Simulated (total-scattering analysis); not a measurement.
# Pair function of disordered Ge

The sample is disordered Ge at 1400 K, 600 atoms in a periodic box. The method: classical molecular dynamics, Tersoff potential (Tersoff, Phys. Rev. B 39, 5566 (1989)). The density is 5.29 g/cm³. All curves are averages over 8.0 ps. How it was made: 600 atoms placed at random at 5.4 g/cm³, melted at 3200 K for 8 ps, cooled at 100 K/ps.

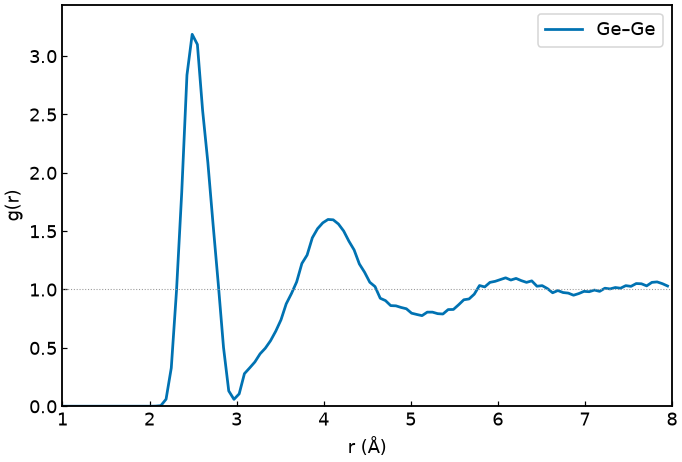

The Ge–Ge curve has its first peak at 2.50 Å and its first minimum at 3.00 Å. Counting up to there gives 4.34 Ge atoms around each Ge. Far out g(r) tends to 1, the average density: there is no long-range order.

Unless a measurement is named, the values are calculated.

Run time: 75 s on 1 thread of Intel Xeon 6975P-C (Granite Rapids), shared host (LAMMPS, dynamics of 77101 steps in all, Ge, 600 atoms).
